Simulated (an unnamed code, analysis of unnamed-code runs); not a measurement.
**C (Fd-3m):N_C, thermodynamic levels from a 128-atom cell**

Charge states of N_C in C (Fd-3m), set against the band edges. Model: a cell of 128 host atoms with 1 C taken out and 1 N put in.

Method: place-levels on LDA runs: charge-transition levels and formation energies with image-charge correction and potential alignment at the atomic sites, in the unnamed code.

Experimental background.

“Fermi level pinning by defects can explain the large reported carbon 1s binding energy variations in diamond” (2019, arxiv:1902.02958) quotes from earlier work for C, diamond (bulk crystal): band gap (band gap, experimental literature value) 5.5 eV [literature value quoted in passing in the introduction; temperature not stated].

### 1. Starting point

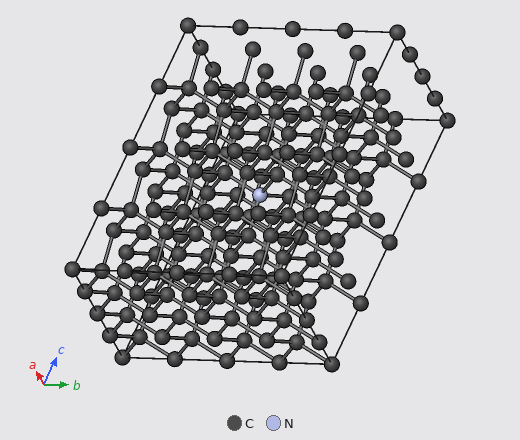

The starting structure, seen from a free direction (carbon dark grey, nitrogen light blue). Bonds to atoms that aren't drawn are left out. Some periodic images of atoms are drawn too.

The cell holds 128 atoms: 127 C and 1 N. Cell: a = 9.989 Å, b = 9.989 Å, c = 9.989 Å, α = 60.0°, β = 60.0°, γ = 60.0°. It derives from C (space group Fd-3m). Nearest the centre at fractional (0.500, 0.500, 0.500): N85 at 0.00 Å, C86 at 1.53 Å, C78 at 1.53 Å, C84 at 1.53 Å, C54 at 1.53 Å, C117 at 2.50 Å, C93 at 2.50 Å, C87 at 2.50 Å.

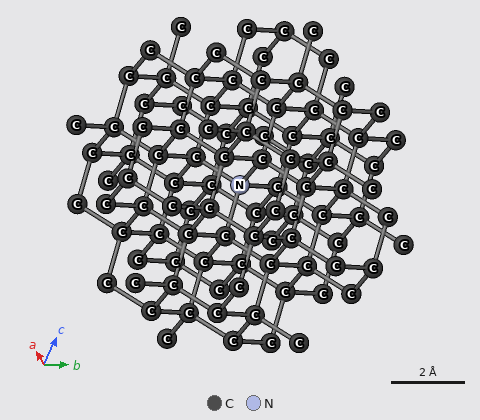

The atoms within 5 Å of the centre.

Screening for the image-charge correction: ε∞ = 5.87, ε0 = 5.87, from a response run on this crystal (DFPT, PBEsol) at that run's own cell.

The cell's shortest repeat is 10.0 Å.

### 2. What was run first

A transition level is the Fermi level at which two charge states cost the same, so each charge needs its own total energy, at its own relaxed structure.

Each atom starts 0.05 Å or so off its site in a random direction: a symmetric start keeps its symmetry, and would miss off-centre moves and Jahn–Teller distortions. Forces are taken at the zone centre alone. The cell holds 1 electron fewer than the neutral one, with a uniform background that keeps it neutral on the whole.

The sampling was tested on the host first: at the k-points planned (1x1x1 Gamma-centred) its energy lies 0.066 eV an atom from the dense-mesh value, so the final energies take a denser sampling.

One state's input; the others differ in charge, spin, start and seed, and in occupations where the table says so.

qp1.relax_smeared/input.yaml

```yaml
crystal:
  lattice:
    - [0.0, 1.76586469, 1.76586469]
    - [1.76586469, 0.0, 1.76586469]
    - [1.76586469, 1.76586469, 0.0]
  atoms:
    - { symbol: C, position: [0.0, 0.0, 0.0] }
    - { symbol: C, position: [0.25, 0.25, 0.25] }
  supercell: [4, 4, 4]
  defects: [{ substitution: { at: 84, symbol: "N" } }]
total_charge: 1
basis:
  ecutwfc: 420
  xc_grid: 2
hamiltonian:
  xc: lda
kpoints:
  mp_grid: { grid: [1, 1, 1] }
scf:
  occupations: { method: fermi_dirac, width: 0.01 }
  max_iter: 100
output:
  forces: true
  charged_corrections: { epsilon: 5.87, static_epsilon: 5.87 }
relax:
  f_tol: 0.01
  max_steps: 80
  random_displacement: { amplitude: 0.05, seed: 7 }
checkpoint:
  write: "../qp1.relax_smeared.run"
  compress: false
  write_wavefunctions: true
  write_every: 100000
```

Launch:

```bash
dft run input.yaml --threads 4 --pin off --max-ram 7536MiB --backend cpu --events-out ev --progress --plain --runs-dir out
```

The relaxed structure is kept and the sampling changed to a 2×2×2 shifted mesh.

The run of this state that the levels use, under LDA:

qp1.point/input.yaml

```yaml
crystal:
  checkpoint: "../qp1.relax_smeared.run"
  host: checkpoint
total_charge: 1
basis:
  ecutwfc: 420
  xc_grid: 2
hamiltonian:
  xc: lda
kpoints:
  mp_grid: { grid: [2, 2, 2], shift: [0.5, 0.5, 0.5] }
scf:
  occupations: { method: fermi_dirac, width: 0.01 }
  max_iter: 100
output:
  forces: true
  eigenvalues: true
  charged_corrections:
    epsilon: 5.87
    static_epsilon: 5.87
    defect_position: [0.5, 0.5, 0.5]
  eigenstates: { localisation: true }
  populations: true
  band_densities: [{ bands: [v1, v1] }, { bands: [c1, c1] }]
  write_density: true
  write_potential: true
  volumetric_format: npy
checkpoint:
  write: "../qp1.point.run"
  compress: false
  write_wavefunctions: false
  write_every: 100000
```

Relaxations under LDA at the zone centre alone; times on 4 threads of Arm Neoverse V2, shared host:

```tsv
charge	moment (μB)	occupations	outcome	steps	largest displacement against the far atoms (Å)	time
+1	0	fermi-dirac	converged	5	0.01	26 s
0	1	fermi-dirac	converged	8	0.23	75 s
```

Single points under LDA at a 2×2×2 shifted mesh; times on 4 threads of Arm Neoverse V2, shared host:

```tsv
charge	moment (μB)	occupations	outcome	time
+1	0	fermi-dirac	converged	87 s
0	1	fermi-dirac	converged	3.6 min
```

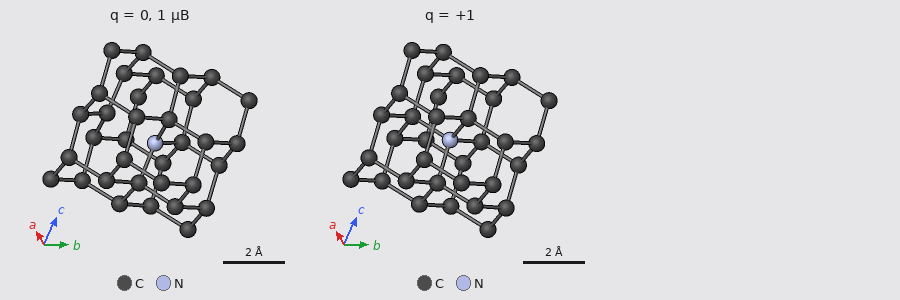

The structures near the centre after relaxation with LDA, by charge.

Distances (Å) from N85 to the nearest atoms after relaxation with LDA:

```tsv
charge	moment (μB)	1.	2.	3.	4.	5.	6.
0	1	C 1.46	C 1.46	C 1.46	C 1.98	C 2.35	C 2.35
+1	0	C 1.54	C 1.54	C 1.54	C 1.54	C 2.49	C 2.49
```

### 3. Levels against the band edges, LDA

A charged cell interacts with its images and the background, and its potential has another zero than the host's. place-levels removes the first by a point-charge model, screened by the static dielectric constant since the ions have relaxed around the charge, and the second by comparing potentials at atoms far from the defect.

The host is a run of the defect-free crystal in the same cutoffs, grids and k-points, so that basis and sampling errors cancel in part in the differences. The host is run in a cell of 2 atoms on a matching mesh. Its band edges are searched through the zone by a band path, so the gap is smaller than, or equal to, that on the mesh. Chemical potentials are energies per atom of C (diamond) and N (N2 molecule), run with the same functional and cutoff. Carbon is taken as diamond, which semilocal functionals can put about 0.1 eV an atom over graphite.

levels.point.yaml

```yaml
host:
  run: host.point.run
states: [qp1.point.run, q0_M1.point.run]
geometry_from:
  qp1.point.run: qp1.relax_smeared.run
  q0_M1.point.run: q0_M1.relax_smeared.run
chemical_potentials:
  C:
    energy: -242.992617
    dataset: <sha256 of the dataset>
  "N":
    energy: -373.57575
    dataset: "<sha256 of the dataset>"
epsilon: 5.87
static_epsilon: 5.87
vertical:
  - { from: qp1.point.run, to: qp1.point_neutral.run }
```

Launch:

```bash
dft place-levels levels.point.yaml -- --threads 4 --pin off --max-ram 7536MiB
```

Numbers of over 12 decimals in the logs are rounded to 6 here.

The program printed:

```text
[... repeated set-up lines and file paths are left out, and long positions are rounded to six places ...]
(+1/0) 2.974 eV above the valence edge, 1.196 eV under the conduction edge
formation energy of charge +1: +0.440 eV with the Fermi level at the valence edge
formation energy of charge 0: +3.414 eV with the Fermi level at the valence edge
vertical +1 to 0: no energy, since no alignment is typed
  the change from vertical[0].from (qp1.point.run) to vertical[0].to (qp1.point_neutral.run): by its potential at epsilon 5.87 it stands at 0.493 0.493 0.493, with an rms radius of about 3.2 Å (1.9 1.9 1.9 Å across the planes of the cell's vectors); [...]
  edges by lda, gap 4.170 eV; the host is sampled to repeats of 19.98 Å
  the defect's cells are sampled to repeats of 19.98 Å, like sampling
  charge +1: -31246.8027 eV with its correction of +0.386 eV, at epsilon 5.87, aligned at sites: -0.0117 eV, mean over 41 atomic sites at or beyond 4.99 Å from the defect at [0.5000, 0.5000, 0.5000], with +0.000000 for the charge's moments and without [...]
  charge 0: +0.000 eV for its dipole among its images, +0.000 omitted
  of states[0] (qp1.point.run): it parts from the run at its places by a charge that spreads by about 1.9 Å along one vector (1.4 Å or more is wide), by its potential at epsilon 5.87, taken for that of held ions (one typed too small widens it), where the cell [...]
  of states[1] (q0_M1.point.run): it set out from the moments of a save, which an earlier run chose (saved_moments_taken)
  of vertical[0].from (qp1.point.run): it parts from the run at its places by a charge that spreads by about 1.9 Å along one vector (1.4 Å or more is wide), by its potential at epsilon 5.87, taken for that of held ions (one typed too small widens it), where [...]
  of vertical[0].to (qp1.point_neutral.run): its moments are held at its close (magnetization.spin_locking), by a field of 0.048 eV a Bohr magneton, and its energy and levels are of the state that this holds: a run that lets them go can end lower
```

Elapsed: 0.26 s, on 4 threads of Arm Neoverse V2, shared host.

Levels between the charges placed, in eV above the valence top:

```tsv
	gap (eV)	(+1/0)
LDA	4.17	2.97
```

Corrections by state:

```tsv
charge	moment (μB)	image terms and alignment (eV)	band filling (eV)	ε used	over the lowest of its charge, as the program ranks them, band filling apart (eV)
+1	0.0	0.386	-	5.87	0.000
0	1.0	0.000	-	-	0.000
```

The charged structures listed were also run neutral, and place-levels reads from each pair, by the potential or the spins, how wide the charge is by which they differ; that can be the carrier of either run.

```tsv
charge	rms radius (Å)	spread where it is widest against the cell (Å)	wide from (Å)	reading
+1	3.2	1.86	1.41	wide
```

The neutral runs of these pairs need not share the spin of the lowest neutral state, and very wide values only mean spread over the cell.

From the program's caveats on the states, each cut to its opening words:

- charge +1: it parts from the run at its places by a charge that spreads by about 1.9 Å along one vector (1.4 Å or more is wide), by its potential at epsilon 5.87, taken [...]
- charge 0 (1 μB): it set out from the moments of a save, which an earlier run chose

Chemical potentials of the elements' reference phases, run alike. Formation energies (elemental references), with the Fermi level at the valence top and at the conduction bottom (gap 4.17 eV):

```tsv
charge	at valence top (eV)	at conduction bottom (eV)	correction included (eV)
+1	0.44	4.61	0.39
0	3.41	3.41	0.00
```

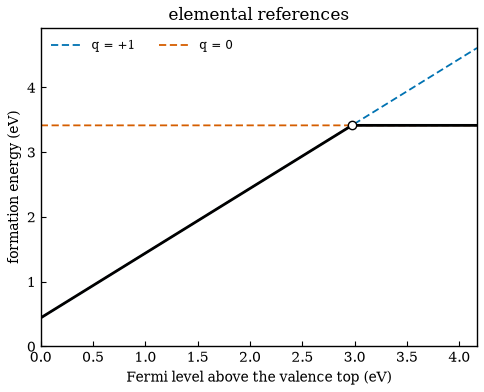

Formation energy against Fermi level; the thick line follows the lowest charge state and circles mark the transition levels.

Charge transition levels, in eV, zero at the valence-band top of the host:

```tsv
	conduction bottom	valence top
N_C	4.17	0.00
```

```tsv
	level	energy (eV)
N_C	(+1/0)	2.97
```

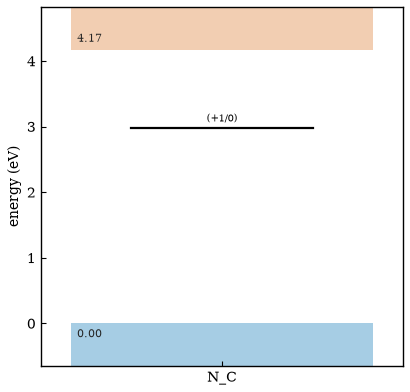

Charge transition levels. Shaded: valence and conduction bands.

### 4. Results

```json
{"gap of the host": "4.17 eV (LDA)", "level (plus 1/0)": "2.97 eV above the valence top", "lowest of the charges placed, just above the valence top (0.02 eV)": "+1", "lowest of the charges placed, just below the conduction bottom (0.02 eV)": "0", "lowest formation energy at mid-gap of the charges run, elemental references": "2.53 eV"}
```

In words: Of the charges placed (0 and +1), the lowest changes at 2.97 eV (+1/0) above the valence top, in a gap of 4.17 eV. Charges above +1 and below 0 were not placed, so these runs say nothing of levels that involve them. States placed: +1 at 0 μB; 0 at 1 μB. Other spin states or structures, where not listed, weren't placed. N is taken at its element; compounds, which aren't counted here, bound the chemical potentials and would shift these formation energies. What this leaves open: LDA makes the gap too small and tends to spread out bound carriers; where a gas molecule sets a chemical potential or the host's formation energy, its binding is uncorrected; force components of up to 0.10 eV/Å remain in a run at the final settings.

Comparison with the measured values:

| quantity | measured | LDA |
| --- | --- | --- |
| band gap (least gap of the host) (eV) | 5.5 | 4.17 (-1.33 eV) |

Measured values from arxiv:1902.02958 (2019).

How well it matches: The band gap is off by -1.33 eV: a clear miss. Local and semilocal functionals usually give gaps below the measured ones. Zero-point and thermal motion shift the measured gap.

[Logs are printed without paths, hosts, clocks, repeated set-up lines and the standing remarks that a program may print on its own settings, such as how far it seeks lower states.]

[Hosts, paths, dates, database ids (printed as entryN), source tags and the programs' standing remarks are cut or masked in the printed files.]

[Where a table of states has a column of steps, it counts the stored structures, which are thinned; the runs took as many ionic steps or more.]

[A defect's name tells the site on which it was built; relaxed atoms can leave that site.]

[For some hosts the program warned that the k-mesh of the response run may be too coarse for force constants and the static dielectric constant; such warnings are not shown here.]
